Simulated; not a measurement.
## A convergence test on PbO (Massicot): k mesh of the hybrid

Aim: see how gap, energy and time of PbO (Massicot) follow the k mesh of the hybrid.

Calculated with the unnamed code; DFT, HSE06, plane waves, PAW; PAW set soft_1.

**1. The starting structure**

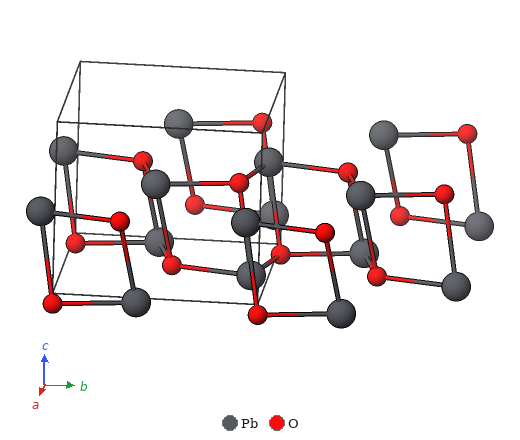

Start, viewed slightly off an axis; lead dark grey, oxygen red. 2×2×1 cells are drawn.

The cell and positions come from the Crystallography Open Database and are kept as given unless a step says otherwise. Spin-orbit coupling is left out unless a step names it.

**2. k mesh of the hybrid: 2×2×2**

Input file input.yaml:

```yaml
crystal:
  lattice:
    - [5.8931, 0.0, 0.0]
    - [0.0, 5.4904, 0.0]
    - [0.0, 0.0, 4.7528]
  atoms:
    - { symbol: Pb, position: [0.2297, 0.9884, 0.25] }
    - { symbol: Pb, position: [0.7703, 0.0116, 0.75] }
    - { symbol: Pb, position: [0.2297, 0.5116, 0.75] }
    - { symbol: Pb, position: [0.7703, 0.4884, 0.25] }
    - { symbol: O, position: [0.8653, 0.0917, 0.25] }
    - { symbol: O, position: [0.1347, 0.9083, 0.75] }
    - { symbol: O, position: [0.8653, 0.4083, 0.75] }
    - { symbol: O, position: [0.1347, 0.5917, 0.25] }
kpoints:
  mp_grid: { grid: [2, 2, 2] }
  band_path:
    path:
      - [0.0, 0.0, 0.0]
      - [0.5, 0.0, 0.0]
      - [0.5, 0.5, 0.0]
      - [0.0, 0.5, 0.0]
      - [0.0, 0.0, 0.5]
      - [0.5, 0.0, 0.5]
      - [0.5, 0.5, 0.5]
      - [0.0, 0.5, 0.5]
      - [0.5, 0.5, 0.35]
    npoints: 1
hamiltonian:
  xc: hse06
  pseudopotentials: { kind: paw, paw: { folder: soft_1 } }
scf:
  occupations: { method: fixed }
  n_extra_bands: 6
output:
  eigenvalues: true
```

Run with:

```
$ dft run input.yaml --threads 24 --pin off --max-ram 82944MiB --backend cuda --events-out ev --progress --plain --runs-dir out --devices 1 --max-vram 78GiB
```

Numbers of over 12 decimals in the logs are rounded to 6 here.

The log of the run:

```text
scf.n_extra_bands = 6 over 40 filled bands (N_el = 80.0): the run solves 46 bands
exact exchange: scf.exx.singularity resolves to wigner_seitz, which cuts the screened interaction at the faces of the exchange supercell's Wigner-Seitz cell, so that each pair interacts once, at the shortest of its separations (the periodic images that this leaves out come, for a point-like exchange hole, to about 0.005 eV on a filled level). The cut falls within the interaction's reach, and what an exchange supercel [...]
GPUs: using 1 of 1 available (devices: 1).
Engine: dft, aarch64-unknown-linux-gnu
Pseudopotentials: kind: paw
Pseudopotential: Pb, paw, valence charge 14, recommended cutoff 420 eV (normal), soft_1/Pb.paw
Pseudopotential: O, paw, valence charge 6, recommended cutoff 420 eV (normal), soft_1/O.paw
Functional definition: HSE06
  parameter a = 0.25
  parameter omega = 0.11/bohr
  exchange = pbe_x - a*pbe_x_sr(omega) + a*exact_x_sr(omega)
  correlation = pbe_c
davidson cushion auto → on  (no smearing: the cushion is to keep the highest requested band from converging to the state above it; pin scf.eigensolver.cushion to override)
[...]
Crystal: 8 atoms, lattice volume = 153.779 Å³
Basis set: ecut = 420 eV, 3003 PW (Γ)
Bands: 46, of which v1, the nominal top of the filled ones, is band 40 counted from 1 (39 counted from 0)
Symmetry: 8 space group operations
Space group: Pbcm (ITA 57), of the structure as read, at distance tolerance 5.4e-5 Å
k-points: 8
Non-local potential: Pb, projectors of the file, l = 0: 2, l = 1: 2, l = 2: 2, l = 3: 1
Non-local potential: O, projectors of the file, l = 0: 2, l = 1: 2, l = 2: 1
PAW form: soft (Blöchl's): semilocal exchange-correlation on the pseudo side does not see the compensation charge
PAW frozen core: Pb, regenerated for the run's functional, and the local potential with it (the file was generated under x = pbe(κ = 0.804, μ = 0.219515), c = pbe(β = 0.066725))
PAW frozen core: O, regenerated for the run's functional, and the local potential with it (the file was generated under x = pbe(κ = 0.804, μ = 0.219515), c = pbe(β = 0.066725))
PAW one-centre angular grid: Pb, 590 points (default); XC on 64 Gauss nodes
PAW one-centre angular grid: O, 110 points (default); XC on 96 Gauss nodes
Initial density: superposition of atomic densities (chi_scale 0.1, normalization cell, long waves kept (reshape's long-wave potential 0.22 eV rms))
Initial wavefunctions: pseudopotential atomic-orbital guess
[...]
Functional: x = pbe(κ = 0.804, μ = 0.219515), c = pbe(β = 0.066725), warm-up for x = pbe(κ = 0.804, μ = 0.219515) + 0.25 (exact − pbe) at short range (hse, ω = 0.207870 Å⁻¹), c = pbe(β = 0.066725); HSE06 as pw.x's `hse` composes it (authors' and Libxc's form: `xc: wpbeh`)
SCF iter   1: F=—  HF=-49904.312369 eV  |F-HF|=—  |Δ(HF+E_count)|=         —  Δρ=4.50e-2  dr2=3.50e0  ethr=1.00e-1  ⟨swp⟩=4.2  Hψ=1123  notcnv=0
preconditioner: auto → none  [insulator: Δε(μ)=2.815 eV  Ē_g=15.174 eV  n_scr=34 (ndim 8)  ℏωp=26.8 eV  f_vac=0.000]
SCF iter   2: F=—  HF=-49903.912626 eV  |F-HF|=—  |Δ(HF+E_count)|=   4.00e-1  Δρ=3.83e-2  dr2=1.51e0  ethr=4.38e-3  ⟨swp⟩=3.6  Hψ=999  notcnv=0
[...]
SCF iter   6: F=-49903.706025 eV  HF=-49903.705979 eV  |F-HF|=4.62e-5  |Δ(HF+E_count)|=   9.06e-4  Δρ=3.58e-4  dr2=1.27e-4  ethr=7.34e-6  ⟨swp⟩=3.0  Hψ=842  notcnv=0
SCF 1 stopped early in 6 iterations: F = -49903.706025 eV  dr2 = 1.27e-4
  greatest PAW one-centre occupation: 0.983 electrons in one spin orbital (limit 2), on the Pb atom at site 0 (counted from 0), in its partial waves of l = 2
[...]
Exchange kernel: α = 0.2500, screened, ω = 0.2079 Å⁻¹, Wigner–Seitz truncation, v(0) = 932.1082 eV·Å³, q-mesh 2×2×2, nearest image of the exchange supercell L = 9.51 Å, pair-density grid 36×32×30, without the augmentation charges, whose exchange is taken in its separable form by FFT convolution over the k-point mesh (sized by the pseudopotential files, 40×40×32 at the most), smooth part of the exact exchange by density-matrix convolution in up to 1.24 GiB of GPU memory as planned if the GPU has room (build and FFT work areas not counted)
Frozen-core exchange: fock
SCF iter   1: F=—  HF=-49916.197870 eV  |F-HF|=—  |Δ(HF+E_count)|=         —  Δρ=9.28e-3  dr2=1.56e-1  ethr=1.59e-6  ⟨swp⟩=7.5  Hψ=2191  notcnv=0
preconditioner: auto → none  [insulator: Δε(μ)=3.492 eV  Ē_g=17.016 eV  n_scr=34 (ndim 8)  ℏωp=26.8 eV  f_vac=0.003]
SCF iter   2: F=—  HF=-49916.151328 eV  |F-HF|=—  |Δ(HF+E_count)|=   4.65e-2  Δρ=2.59e-3  dr2=9.72e-3  ethr=1.59e-6  ⟨swp⟩=5.0  Hψ=1607  notcnv=0
[...]
SCF iter   5: F=-49916.184190 eV  HF=-49916.184195 eV  |F-HF|=5.89e-6  |Δ(HF+E_count)|=   5.19e-4  Δρ=1.29e-4  dr2=1.50e-5  ethr=5.78e-8  ⟨swp⟩=4.5  Hψ=1466  notcnv=0
SCF 2 stopped early in 5 iterations: F = -49916.184190 eV  dr2 = 1.50e-5
hybrid outer 1: dexx = +3.795e-2 eV, tail = 1.33e-4 eV
[...]
Exchange kernel: α = 0.2500, screened, ω = 0.2079 Å⁻¹, Wigner–Seitz truncation, v(0) = 932.1082 eV·Å³, q-mesh 2×2×2, nearest image of the exchange supercell L = 9.51 Å, pair-density grid 36×32×30, without the augmentation charges, whose exchange is taken in its separable form by FFT convolution over the k-point mesh (sized by the pseudopotential files, 40×40×32 at the most), smooth part of the exact exchange by density-matrix convolution in up to 1.24 GiB of GPU memory as planned if the GPU has room (build and FFT work areas not counted)
Frozen-core exchange: fock
SCF iter   1: F=—  HF=-49916.183503 eV  |F-HF|=—  |Δ(HF+E_count)|=         —  Δρ=5.23e-5  dr2=5.74e-6  ethr=8.28e-7  ⟨swp⟩=2.1  Hψ=817  notcnv=0
[...]
SCF iter   2: F=—  HF=-49916.183508 eV  |F-HF|=—  |Δ(HF+E_count)|=   5.02e-6  Δρ=2.56e-5  dr2=7.37e-7  ethr=5.08e-9  ⟨swp⟩=5.0  Hψ=1514  notcnv=0
SCF iter   3: F=-49916.183510 eV  HF=-49916.183510 eV  |F-HF|=4.50e-8  |Δ(HF+E_count)|=   1.39e-6  Δρ=8.92e-6  dr2=8.37e-8  ethr=6.67e-10  ⟨swp⟩=4.6  Hψ=1128  notcnv=0
SCF 3 converged in 3 iterations: F = -49916.183510 eV  dr2 = 8.37e-8
[...]
hybrid outer 2: dexx = +1.336e-6 eV, tail = 2.23e-7 eV, Δε = 3.46e-3 eV (about 2.15e-4 eV left of the loop's levels)
[...]
NSCF: frozen V_eff on 9 k-points
hybrid SCF converged: 2 outer / 8 inner (+6 warm-up), last move |dexx| = 1.34e-6 eV, tail = 2.23e-7 eV
Stability not checked: this state was not tested for a lower state beside it, because the functional holds exact exchange (a hybrid, or Hartree-Fock), whose exchange loop this test does not read (fock_operator; see scf.lower_state_search)
Free energy (F): -49916.183509 eV
Frozen-core exchange: fock
Harris-Foulkes:  -49916.183509 eV  (|F-HF|=4.50e-8)
Internal energy: -49916.183509 eV  (E = F + TS)
E sigma→0 (E₀):  -49916.183509 eV
Fermi energy:    7.739338 eV
--- Per-component energies (eV) ---
  E_band       = -302.675635
  E_kinetic    = 1848.514380
  E_local      = -5959.508519  (includes V_loc(G=0)·N_el)
  E_nonlocal   = 1432.285541
  E_hartree    = 2348.806608
  E_xc         = -885.249056
  E_vxc        = -730.152523  (∫ρ·V_xc dr)
  E_exx        = -202.699368  (= α·E_x^exact, valence–valence)
  E_paw        = -42264.013601  (= ΣΔE_a)
  E_vpaw       = -1186.030706  (= ΣTr[D̂ρ^β])
  E_aug_tail   = 0.002905  (compensation charges beyond the density's cutoff)
  E_ewald      = -6235.538797
  E_core_change = 1.216397  (= ΣΔE_core)
  E_smearing   = -0.000000  (= −TS)
  E_closure    = -0.000000  (closes the sum)
  Σ components = -49916.183509   (vs F -49916.183509, Δ=0.00e0)
--- Band table (eV; the first three rows and the last of 8) ---
  k-point 0: bands = [... 36 lower, 6.1364, 6.4224, 7.2805, 7.7393, 12.0968, 12.6955, 13.3334, 14.3028, ... 2 higher]
  k-point 1: bands = [... 36 lower, 6.7253, 6.7253, 7.4448, 7.4448, 12.9373, 12.9373, 13.7790, 13.7790, ... 2 higher]
  k-point 2: bands = [... 36 lower, 6.6212, 6.6212, 7.5228, 7.5228, 13.0020, 13.0020, 13.8568, 13.8568, ... 2 higher]
  k-point 7: bands = [... 36 lower, 7.1588, 7.1588, 7.1588, 7.1588, 11.1861, 11.1861, 11.1861, 11.1861, ... 2 higher]
```

Run time: 4.8 s. Hardware: 1 × NVIDIA GB200 (shared by 2 runs) with 24 threads of Arm Neoverse V2, shared host; peak memory 1.4 GiB.

The column dr2 measures how far the density is from self-consistency, as an energy; F and HF (Harris–Foulkes) agree once it is small.

Numbers from this step:

- gap: 3.008 eV
- valence top at: Γ
- conduction bottom at: k = (0.500, 0.500, 0.350)
- least direct gap: 3.313 eV
- exact-exchange fraction: 0.25

The gap is indirect, with the least direct gap 0.30 eV higher.

**3. k mesh of the hybrid: 2×2×4**

input.yaml, as its differences from that of step 2:

```diff
@@ -15,3 +15,3 @@
 kpoints:
-  mp_grid: { grid: [2, 2, 2] }
+  mp_grid: { grid: [2, 2, 4] }
   band_path:
```

The log of the run:

```text
[...]
GPUs: using 1 of 1 available (devices: 1).
[...]
Crystal: 8 atoms, lattice volume = 153.779 Å³
Basis set: ecut = 420 eV, 3003 PW (Γ)
Bands: 46, of which v1, the nominal top of the filled ones, is band 40 counted from 1 (39 counted from 0)
[... 1 set-up line as in the run before ...]
[...]
k-points: 12 of 16
[...]
Fermi energy:    7.752105 eV
[...]
--- Band table (eV; the first three rows and the last of 12) ---
  k-point 0: bands = [... 36 lower, 6.1422, 6.4344, 7.2971, 7.7521, 12.1006, 12.7063, 13.3426, 14.3096, ... 2 higher]
  k-point 1: bands = [... 36 lower, 6.4910, 6.8597, 6.9175, 7.7405, 12.2678, 13.1592, 13.1663, 13.9087, ... 2 higher]
  k-point 2: bands = [... 36 lower, 6.7449, 6.7449, 7.4627, 7.4627, 12.9388, 12.9388, 13.7838, 13.7838, ... 2 higher]
  k-point 11: bands = [... 36 lower, 7.1777, 7.1777, 7.1777, 7.1777, 11.1819, 11.1819, 11.1819, 11.1819, ... 2 higher]
[key lines of the parts left out:]
Free energy (F): -49916.124085 eV
```

Run time: 5.2 s. Hardware: 1 × NVIDIA GB200 (shared by 2 runs) with 24 threads; peak memory 1.5 GiB.

Numbers from this step:

| Property | Result |
| --- | --- |
| gap | 3.006 eV |
| valence top at | Γ |
| conduction bottom at | k = (0.500, 0.500, 0.350) |
| least direct gap | 3.316 eV |

The gap is 3.006 eV, −0.003 eV from the run before at this level.

**4. The series**

Differences are against the last row; a negative gap means that bands overlap, and a run with a band path holds that path's time. Times are wall times on 1 × NVIDIA GB200 (shared by 2 runs) with 24 threads of Arm Neoverse V2, shared host, good to a factor of about two.

| k mesh of the hybrid | gap (eV) | direct gap (eV) | gap error (eV) | energy error (meV/atom) | irreducible k | time |
| --- | --- | --- | --- | --- | --- | --- |
| 2×2×2 | 3.008 | 3.313 | +0.003 | −7.4 | 8 | 4.8 s |
| 2×2×4 | 3.006 | 3.316 | +0.000 | +0.0 | 12 | 5.2 s |

**5. Summary of results**

```yaml
2x2x2: 3.008 eV
2x2x4: 3.006 eV
```

The gap holds to 0.02 eV from 2×2×2 on, the cheapest setting tried. At 2×2×2 the gap is off by +0.003 eV and the energy by −7 meV/atom. The gap is read over the mesh and added points near the edges, so meshes differ mainly through the density and, for a hybrid, the exchange operator.

[Paths, hosts, dates, memory and timing lines, banners, echoed tables and standing remarks are left out of the program output.]

[Logs are printed without paths, hosts, clocks, repeated set-up lines and the standing remarks that a program may print on its own settings, such as how far it seeks lower states.]

[Runs of the session that timed out or met a known fault of the program may be left out.]

[Cells called generated may have been cut or substituted from an entry of the Crystallography Open Database or the Materials Project.]

[Hosts, paths, dates, database ids (printed as entryN), source tags and the programs' standing remarks are cut or masked in the printed files.]
